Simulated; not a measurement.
# Angle-resolved view of bilayer T-GeI2, part 3 of 4

Wanted: the bands by layer, the work function or ionisation potential, and valence spectra of bilayer T-GeI2. Spin–orbit coupling is left out of the bands unless a step names it.

DFT, PBEsol, plane-wave PAW, default files, scalar-relativistic.

So far, gap on the k-mesh (eV): step 2 (relaxing the atoms) 1.95; step 3 (layer-resolved bands, DOS and potential) 1.95.

### Step 4. Field of 0.05 V/Å

A field of 0.05 V/Å is put across the sheets, as a gate would, with the atoms held; the dipole correction keeps the images out.

The input, input.yaml:

```yaml
crystal:
  lattice:
    - [4.1300000002, 0.0, 0.0]
    - [-2.0650000001, 3.5766849178, 0.0]
    - [0.0, 0.0, 25.185]
  atoms:
    - { symbol: I, position: [0.3333333333, 0.6666666667, 0.7004005678] }
    - { symbol: Ge, position: [0.0, 0.0, 0.6310210216] }
    - { symbol: I, position: [0.6666666667, 0.3333333333, 0.5616307522] }
    - { symbol: I, position: [0.3333333333, 0.6666666667, 0.4383692478] }
    - { symbol: Ge, position: [0.0, 0.0, 0.3689789784] }
    - { symbol: I, position: [0.6666666667, 0.3333333333, 0.2995994322] }
kpoints:
  mp_grid: { grid: [6, 6, 1] }
  band_path:
    path:
      - [0.3333333333333, 0.3333333333333, 0.0]
      - [0.0, 0.0, 0.0]
      - [0.5, 0.0, 0.0]
      - [0.3333333333333, 0.3333333333333, 0.0]
    npoints: 16
scf:
  occupations: { method: fermi_dirac, width: 0.02 }
  n_extra_bands: 12
hamiltonian:
  xc: pbesol
  pseudopotentials: { kind: paw }
output:
  forces: true
  write_potential: true
  volumetric_format: []
  fatbands: true
efield:
  axis: 3
  dipole_correction: true
  amplitude: 0.05
```

Run with:

```
$ dft run input.yaml --threads 4 --pin off --max-ram 11264MiB --backend cpu --events-out ev --progress --plain --runs-dir out
```

Numbers of over 12 decimals in the logs are rounded to 6 here.

Output:

```text
[...]
Crystal: 6 atoms, lattice volume = 372.025 Å³
Basis set: ecut = 420 eV, 7189 PW (Γ), exchange–correlation on 60×60×360 points (8 copies of the dense FFT grid, shifted against one another)
Bands: 60, of which v1, the nominal top of the filled ones, is band 48 counted from 1 (47 counted from 0)
Symmetry: 6 space group operations
k-points: 7 of 36 (time reversal used)
[...]
SCF iter   1: F=—  HF=-38238.149350 eV  |F-HF|=—  |Δ(HF+E_count)|=         —  Δρ=8.37e-3  dr2=3.40e-1  ethr=3.70e-4  p=0.050 e·Å  D=2.45e-2 V/Å  ΔV_dip=-0.62 eV  dr2_dipole=1.95e-4  V_vac-E_F(+/−)=5.03/4.55 eV  ⟨swp⟩=2.7  Hψ=2444  notcnv=0
efield: sawtooth ramp at fractional position 0.9500 (placed from the atoms, in the widest stretch of the axis that holds none; the zero of the levels goes with the place), width 0.1000; the density the first Hamiltonian is built on has a dipole p = 0.050 e·Å; the dipole correction subtracts the counter field D = 2.45e-2 V/Å, which shifts the + side's vacuum level by -0.62 eV against the − side's; the planar-averaged density in the ramp window peaks in size at 2.4e-6 e/Å³
[...]
SCF iter   2: F=—  HF=-38238.082543 eV  |F-HF|=—  |Δ(HF+E_count)|=   6.68e-2  Δρ=4.24e-3  dr2=6.14e-2  ethr=3.54e-4  p=0.044 e·Å  D=2.15e-2 V/Å  ΔV_dip=-0.54 eV  dr2_dipole=2.39e-4  V_vac-E_F(+/−)=5.03/4.47 eV  ⟨swp⟩=3.1  Hψ=623  notcnv=0
[...]
SCF iter  10: F=-38238.076962 eV  HF=-38238.076962 eV  |F-HF|=1.16e-8  |Δ(HF+E_count)|=   1.10e-7  Δρ=1.50e-6  dr2=1.73e-8  ethr=1.04e-10  p=0.047 e·Å  D=2.26e-2 V/Å  ΔV_dip=-0.57 eV  dr2_dipole=3.28e-10  V_vac-E_F(+/−)=4.82/4.28 eV  ⟨swp⟩=16.6  Hψ=3396  notcnv=0
SCF 1 converged in 10 iterations: F = -38238.076962 eV  dr2 = 1.73e-8
[...]
efield: sawtooth ramp at fractional position 0.9500 (kept from the solve that this one continues, or follows in the run), width 0.1000; the density the first Hamiltonian is built on has a dipole p = 0.047 e·Å; the dipole correction subtracts the counter field D = 2.26e-2 V/Å, which shifts the + side's vacuum level by -0.57 eV against the − side's; the planar-averaged density in the ramp window peaks in size at 2.7e-6 e/Å³
SCF converged after 10 iterations
Free energy (F): -38238.076962 eV
[...]
Internal energy: -38238.076962 eV  (E = F + TS)
E sigma→0 (E₀):  -38238.076962 eV
Fermi energy:    1.946687 eV
Dipole field:    D = 0.022621 V/Å  (p = 0.046507 e·Å, saw-weighted, corrected)
Work function:   not extracted (applied field tilts the vacuum); planar V_es + V_field profile in the machine report
Levels:          The Fermi level and band energies are counted from a zero that moves with the ramp; work functions are not
[...]
--- Forces (eV/Å), atoms counted from 1 ---
  atom   1  I      0.00000000    -0.00000000     0.05249369
  atom   2  Ge     0.00000000     0.00000000     0.04617383
  atom   3  I      0.00000000     0.00000000     0.03038611
  atom   4  I      0.00000000    -0.00000000    -0.04334127
  atom   5  Ge    -0.00000000    -0.00000000    -0.01841966
  atom   6  I      0.00000000     0.00000000    -0.06729531
  max |Σ_I F_I| component: 2.61e-6 eV/Å
--- Band table (eV; the first three rows and the last of 7) ---
  k-point 0: bands = [... 44 lower, -0.0253, -0.0253, 0.0652, 0.8579, 2.8993, 3.0779, 3.4715, 3.4715, ... 8 higher]
  k-point 1: bands = [... 44 lower, -0.1247, 0.0455, 0.7462, 0.9582, 3.2457, 3.5708, 3.7963, 3.9620, ... 8 higher]
  k-point 2: bands = [... 44 lower, -0.3695, -0.1341, 0.0099, 0.3557, 3.5421, 3.8962, 4.1496, 4.2430, ... 8 higher]
  k-point 6: bands = [... 44 lower, -0.5479, -0.5400, 0.1358, 0.6314, 4.0174, 4.0236, 4.6747, 4.7431, ... 8 higher]
```

It took 38 s on 4 threads of Arm Neoverse V1, shared host; peak memory 1.1 GiB; 2.5 min of CPU time.

This step gave:

| Property | Result |
| --- | --- |
| free energy | -38238.0770 eV |
| symmetry operations | 6 |
| gap on the k-mesh | 1.941 eV |
| gap on the path | 1.929 eV |
| least direct gap on the path | 2.041 eV |
| valence top on path | 0.0124 eV |
| dipole of the cell along the normal | 0.047 e*A |

The electronic bands at the labelled points (eV, zero at the valence-band maximum; v1 is the highest filled band, c1 the lowest empty one):

| point | v4 | v3 | v2 | v1 | c1 | c2 | c3 | c4 |
| --- | --- | --- | --- | --- | --- | --- | --- | --- |
| K | -1.51 | -1.50 | -0.82 | -0.33 | 3.06 | 3.06 | 3.72 | 3.79 |
| Γ | -0.98 | -0.98 | -0.89 | -0.10 | 1.94 | 2.12 | 2.51 | 2.51 |
| M | -1.46 | -1.37 | -1.20 | -0.86 | 2.54 | 2.93 | 3.12 | 3.25 |
| K | -1.51 | -1.50 | -0.82 | -0.33 | 3.06 | 3.06 | 3.72 | 3.79 |

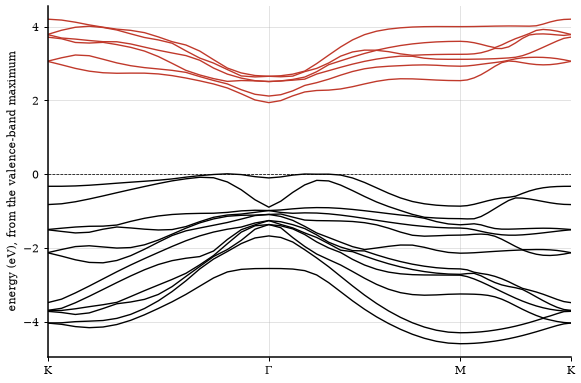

Electronic bands along the path; lines of filled and empty bands in two colours.

Side by side:

| quantity | this run | base run | difference |
| --- | --- | --- | --- |
| gap on the k-mesh (eV) | 1.9410 | 1.9465 | -0.00550 |

On this path the gap is indirect, 1.93 eV, with the valence top between K and Γ and the conduction bottom at Γ. The least direct gap is 2.04 eV.

### Step 5. Field of 0.1 V/Å

A field of 0.1 V/Å is put across the sheets, as a gate would, with the atoms held; the dipole correction keeps the images out.

input.yaml: that of step 4 with these lines changed.

```diff
@@ -35,2 +35,2 @@
   dipole_correction: true
-  amplitude: 0.05
+  amplitude: 0.1
```

Output:

```text
[...]
Crystal: 6 atoms, lattice volume = 372.025 Å³
Basis set: ecut = 420 eV, 7189 PW (Γ), exchange–correlation on 60×60×360 points (8 copies of the dense FFT grid, shifted against one another)
Bands: 60, of which v1, the nominal top of the filled ones, is band 48 counted from 1 (47 counted from 0)
Symmetry: 6 space group operations
k-points: 7 of 36 (time reversal used)
[...]
SCF iter  10: F=-38238.080452 eV  HF=-38238.080452 eV  |F-HF|=1.34e-8  |Δ(HF+E_count)|=   9.72e-8  Δρ=1.45e-6  dr2=1.22e-8  ethr=1.04e-10  p=0.093 e·Å  D=4.53e-2 V/Å  ΔV_dip=-1.14 eV  dr2_dipole=2.36e-11  V_vac-E_F(+/−)=5.07/4.00 eV  ⟨swp⟩=18.0  Hψ=3301  notcnv=0
SCF 1 converged in 10 iterations: F = -38238.080452 eV  dr2 = 1.22e-8
[...]
SCF converged after 10 iterations
Free energy (F): -38238.080452 eV
[...]
Internal energy: -38238.080452 eV  (E = F + TS)
E sigma→0 (E₀):  -38238.080452 eV
Fermi energy:    1.945650 eV
Dipole field:    D = 0.045269 V/Å  (p = 0.093071 e·Å, saw-weighted, corrected)
Work function:   not extracted (applied field tilts the vacuum); planar V_es + V_field profile in the machine report
[...]
--- Forces (eV/Å), atoms counted from 1 ---
  atom   1  I     -0.00000000    -0.00000000     0.04537953
  atom   2  Ge     0.00000000     0.00000000     0.06007719
  atom   3  I     -0.00000000     0.00000000     0.02365171
  atom   4  I     -0.00000000    -0.00000000    -0.04956402
  atom   5  Ge     0.00000000    -0.00000000    -0.00451975
  atom   6  I     -0.00000000     0.00000000    -0.07503069
  max |Σ_I F_I| component: 6.04e-6 eV/Å
--- Band table (eV; the first three rows and the last of 7) ---
  k-point 0: bands = [... 44 lower, -0.0126, -0.0126, 0.0649, 0.8591, 2.8905, 3.0861, 3.4609, 3.4609, ... 8 higher]
  k-point 1: bands = [... 44 lower, -0.1337, 0.0542, 0.7392, 0.9649, 3.2404, 3.5751, 3.7870, 3.9708, ... 8 higher]
  k-point 2: bands = [... 44 lower, -0.3763, -0.1277, 0.0070, 0.3592, 3.5374, 3.8997, 4.1438, 4.2406, ... 8 higher]
  k-point 6: bands = [... 44 lower, -0.5496, -0.5338, 0.1323, 0.6343, 4.0118, 4.0241, 4.6711, 4.7428, ... 8 higher]
```

Wall time 38 s (4 threads); peak memory 1.1 GiB; 2.5 min of CPU time.

Numbers from this step:

```yaml
free_energy: -38238.0805 eV
fermi_energy: 1.946 eV
gap_on_the_k_mesh: 1.926 eV
gap_on_the_path: 1.914 eV
least_direct_gap_on_the_path: 2.031 eV
valence_top_on_path: 0.0114 eV
dipole_of_the_cell_along_the_normal: 0.093 e*A
```

Electronic bands along the path, in eV, zero at the valence-band maximum; v1 is the highest filled band, c1 the lowest empty one:

| point | v4 | v3 | v2 | v1 | c1 | c2 | c3 | c4 |
| --- | --- | --- | --- | --- | --- | --- | --- | --- |
| K | -1.51 | -1.50 | -0.83 | -0.33 | 3.05 | 3.06 | 3.71 | 3.78 |
| Γ | -0.98 | -0.98 | -0.90 | -0.11 | 1.93 | 2.12 | 2.50 | 2.50 |
| M | -1.47 | -1.38 | -1.21 | -0.87 | 2.53 | 2.92 | 3.11 | 3.24 |
| K | -1.51 | -1.50 | -0.83 | -0.33 | 3.05 | 3.06 | 3.71 | 3.78 |

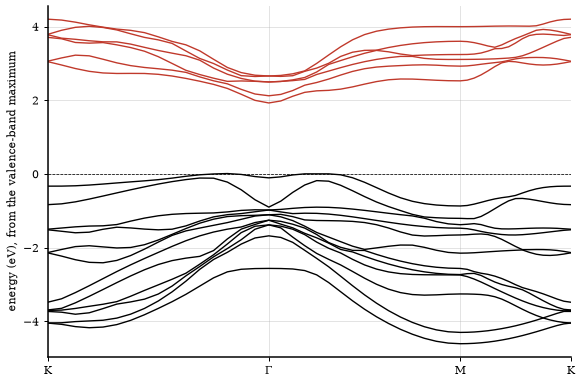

Electronic bands along the path; lines of filled and empty bands in two colours.

Side by side:

| quantity | this run | base run | difference |
| --- | --- | --- | --- |
| gap on the k-mesh (eV) | 1.9256 | 1.9465 | -0.0210 |

For the gap on the k-mesh, step 4 gave 1.94 eV; this run, with field along the normal (V/Å) 0.1, gives 1.93 eV.

### Step 6. Field of 0.2 V/Å

A field of 0.2 V/Å is put across the sheets, as a gate would, with the atoms held; the dipole correction keeps the images out.

input.yaml: that of step 5 with these lines changed.

```diff
@@ -35,2 +35,2 @@
   dipole_correction: true
-  amplitude: 0.1
+  amplitude: 0.2
```

Output:

```text
[...]
Crystal: 6 atoms, lattice volume = 372.025 Å³
Basis set: ecut = 420 eV, 7189 PW (Γ), exchange–correlation on 60×60×360 points (8 copies of the dense FFT grid, shifted against one another)
Bands: 60, of which v1, the nominal top of the filled ones, is band 48 counted from 1 (47 counted from 0)
Symmetry: 6 space group operations
k-points: 7 of 36 (time reversal used)
[...]
SCF iter  10: F=-38238.094415 eV  HF=-38238.094415 eV  |F-HF|=1.46e-8  |Δ(HF+E_count)|=   1.31e-7  Δρ=1.84e-6  dr2=2.18e-8  ethr=1.04e-10  p=0.186 e·Å  D=9.06e-2 V/Å  ΔV_dip=-2.28 eV  dr2_dipole=4.93e-12  V_vac-E_F(+/−)=5.57/3.44 eV  ⟨swp⟩=16.7  Hψ=3486  notcnv=0
SCF 1 converged in 10 iterations: F = -38238.094415 eV  dr2 = 2.18e-8
[...]
SCF converged after 10 iterations
Free energy (F): -38238.094415 eV
[...]
Internal energy: -38238.094415 eV  (E = F + TS)
E sigma→0 (E₀):  -38238.094415 eV
Fermi energy:    1.942570 eV
Dipole field:    D = 0.090561 V/Å  (p = 0.186188 e·Å, saw-weighted, corrected)
Work function:   not extracted (applied field tilts the vacuum); planar V_es + V_field profile in the machine report
[...]
--- Forces (eV/Å), atoms counted from 1 ---
  atom   1  I      0.00000000    -0.00000000     0.03171825
  atom   2  Ge     0.00000000     0.00000000     0.08797508
  atom   3  I      0.00000000     0.00000000     0.00965427
  atom   4  I      0.00000000    -0.00000000    -0.06144557
  atom   5  Ge     0.00000000    -0.00000000     0.02313373
  atom   6  I     -0.00000000     0.00000000    -0.09104123
  max |Σ_I F_I| component: 5.47e-6 eV/Å
--- Band table (eV; the first three rows and the last of 7) ---
  k-point 0: bands = [... 44 lower, 0.0239, 0.0239, 0.0635, 0.8642, 2.8610, 3.1135, 3.4276, 3.4276, ... 8 higher]
  k-point 1: bands = [... 44 lower, -0.1631, 0.0827, 0.7146, 0.9883, 3.2204, 3.5908, 3.7565, 3.9993, ... 8 higher]
  k-point 2: bands = [... 44 lower, -0.4003, -0.1052, -0.0039, 0.3723, 3.5194, 3.9128, 4.1224, 4.2314, ... 8 higher]
  k-point 6: bands = [... 44 lower, -0.5484, -0.5172, 0.1189, 0.6458, 3.9955, 4.0197, 4.6573, 4.7463, ... 8 higher]
```

Wall time 38 s (4 threads); peak memory 1.1 GiB.

Numbers from this step:

```
free energy                         : -38238.0944 eV
Fermi energy                        : 1.943 eV
gap on the k-mesh                   : 1.873 eV
gap on the path                     : 1.860 eV
least direct gap on the path        : 1.997 eV
valence top on path                 : 0.0129 eV
dipole of the cell along the normal : 0.186 e*A
```

The electronic bands at the labelled points (eV, zero at the valence-band maximum; v1 is the highest filled band, c1 the lowest empty one):

| point | v4 | v3 | v2 | v1 | c1 | c2 | c3 | c4 |
| --- | --- | --- | --- | --- | --- | --- | --- | --- |
| K | -1.54 | -1.50 | -0.87 | -0.34 | 3.01 | 3.03 | 3.67 | 3.76 |
| Γ | -0.96 | -0.96 | -0.93 | -0.12 | 1.87 | 2.12 | 2.44 | 2.44 |
| M | -1.52 | -1.40 | -1.21 | -0.88 | 2.49 | 2.91 | 3.08 | 3.20 |
| K | -1.54 | -1.50 | -0.87 | -0.34 | 3.01 | 3.03 | 3.67 | 3.76 |

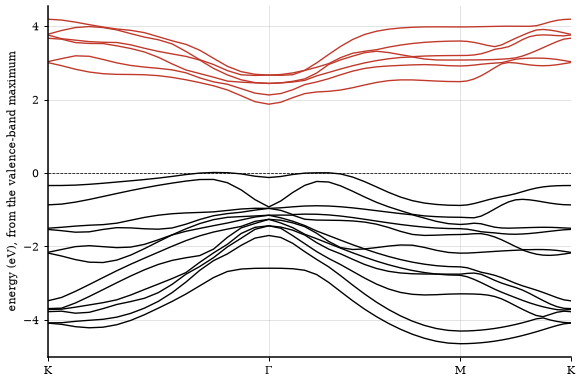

Electronic bands along the path; lines of filled and empty bands in two colours.

Side by side:

| quantity | this run | base run | difference |
| --- | --- | --- | --- |
| gap on the k-mesh (eV) | 1.8728 | 1.9465 | -0.0737 |

The two runs differ clearly in the gap on the k-mesh: 1.87 eV against 1.95 eV.

### Step 7. Field of 0.3 V/Å

A field of 0.3 V/Å is put across the sheets, as a gate would, with the atoms held; the dipole correction keeps the images out.

input.yaml: that of step 6 with these lines changed.

```diff
@@ -35,2 +35,2 @@
   dipole_correction: true
-  amplitude: 0.2
+  amplitude: 0.3
```

Output:

```text
[...]
Crystal: 6 atoms, lattice volume = 372.025 Å³
Basis set: ecut = 420 eV, 7189 PW (Γ), exchange–correlation on 60×60×360 points (8 copies of the dense FFT grid, shifted against one another)
Bands: 60, of which v1, the nominal top of the filled ones, is band 48 counted from 1 (47 counted from 0)
Symmetry: 6 space group operations
k-points: 7 of 36 (time reversal used)
[...]
SCF iter  10: F=-38238.117691 eV  HF=-38238.117691 eV  |F-HF|=1.71e-8  |Δ(HF+E_count)|=   1.46e-7  Δρ=1.91e-6  dr2=2.55e-8  ethr=1.04e-10  p=0.279 e·Å  D=1.36e-1 V/Å  ΔV_dip=-3.42 eV  dr2_dipole=9.56e-12  V_vac-E_F(+/−)=6.08/2.89 eV  ⟨swp⟩=17.4  Hψ=3463  notcnv=0
SCF 1 converged in 10 iterations: F = -38238.117691 eV  dr2 = 2.55e-8
[...]
SCF converged after 10 iterations
Free energy (F): -38238.117691 eV
[...]
Internal energy: -38238.117691 eV  (E = F + TS)
E sigma→0 (E₀):  -38238.117691 eV
Fermi energy:    1.939064 eV
Dipole field:    D = 0.135865 V/Å  (p = 0.279331 e·Å, saw-weighted, corrected)
Work function:   not extracted (applied field tilts the vacuum); planar V_es + V_field profile in the machine report
[...]
--- Forces (eV/Å), atoms counted from 1 ---
  atom   1  I      0.00000000    -0.00000000     0.01886659
  atom   2  Ge     0.00000000     0.00000000     0.11589677
  atom   3  I      0.00000000     0.00000000    -0.00502284
  atom   4  I     -0.00000000    -0.00000000    -0.07258316
  atom   5  Ge     0.00000000    -0.00000000     0.05064754
  atom   6  I     -0.00000000     0.00000000    -0.10781175
  max |Σ_I F_I| component: 6.86e-6 eV/Å
--- Band table (eV; the first three rows and the last of 7) ---
  k-point 0: bands = [... 44 lower, 0.0614, 0.0660, 0.0660, 0.8724, 2.8227, 3.1483, 3.3868, 3.3868, ... 8 higher]
  k-point 1: bands = [... 44 lower, -0.2006, 0.1187, 0.6812, 1.0196, 3.1905, 3.6130, 3.7175, 3.9786, ... 8 higher]
  k-point 2: bands = [... 44 lower, -0.4335, -0.0745, -0.0199, 0.3922, 3.4922, 3.9312, 4.0916, 4.2173, ... 8 higher]
  k-point 6: bands = [... 44 lower, -0.5417, -0.4954, 0.0978, 0.6636, 3.9735, 4.0085, 4.6356, 4.7550, ... 8 higher]
```

Wall time 39 s (4 threads); peak memory 1.1 GiB.

This step gave:

```yaml
free_energy: -38238.1177 eV
fermi_energy: 1.939 eV
gap_on_the_k_mesh: 1.803 eV
gap_on_the_path: 1.782 eV
least_direct_gap_on_the_path: 1.950 eV
valence_top_on_path: 0.0214 eV
dipole_of_the_cell_along_the_normal: 0.279 e*A
```

Electronic bands along the path, in eV, zero at the valence-band maximum; v1 is the highest filled band, c1 the lowest empty one:

| point | v4 | v3 | v2 | v1 | c1 | c2 | c3 | c4 |
| --- | --- | --- | --- | --- | --- | --- | --- | --- |
| K | -1.56 | -1.51 | -0.92 | -0.36 | 2.95 | 2.99 | 3.62 | 3.73 |
| Γ | -0.96 | -0.95 | -0.95 | -0.15 | 1.80 | 2.13 | 2.37 | 2.37 |
| M | -1.58 | -1.44 | -1.21 | -0.90 | 2.43 | 2.90 | 3.03 | 3.14 |
| K | -1.56 | -1.51 | -0.92 | -0.36 | 2.95 | 2.99 | 3.62 | 3.73 |

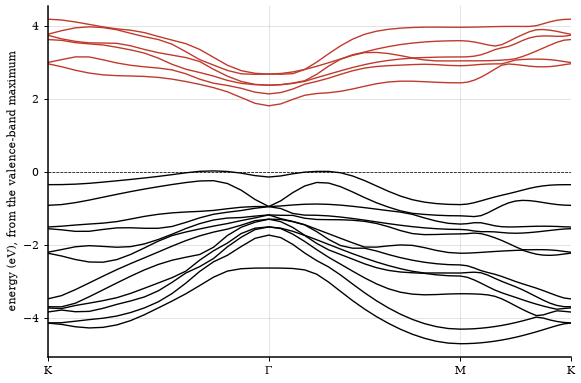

Electronic bands along the path; lines of filled and empty bands in two colours.

Side by side:

| quantity | this run | base run | difference |
| --- | --- | --- | --- |
| gap on the k-mesh (eV) | 1.8031 | 1.9465 | -0.143 |

The two runs differ clearly in the gap on the k-mesh: 1.80 eV against 1.95 eV.

(Part 3 of 4 ends here.)

[Logs are printed without paths, hosts, clocks, repeated set-up lines and the standing remarks that a program may print on its own settings, such as how far it seeks lower states.]

[Hosts, paths, dates, database ids (printed as entryN), source tags and the programs' standing remarks are cut or masked in the printed files.]

[Maps of the electrostatic potential energy from the program leave out the sawtooth potential of an applied field or a dipole correction, so their vacuum need not be flat; work functions include it.]
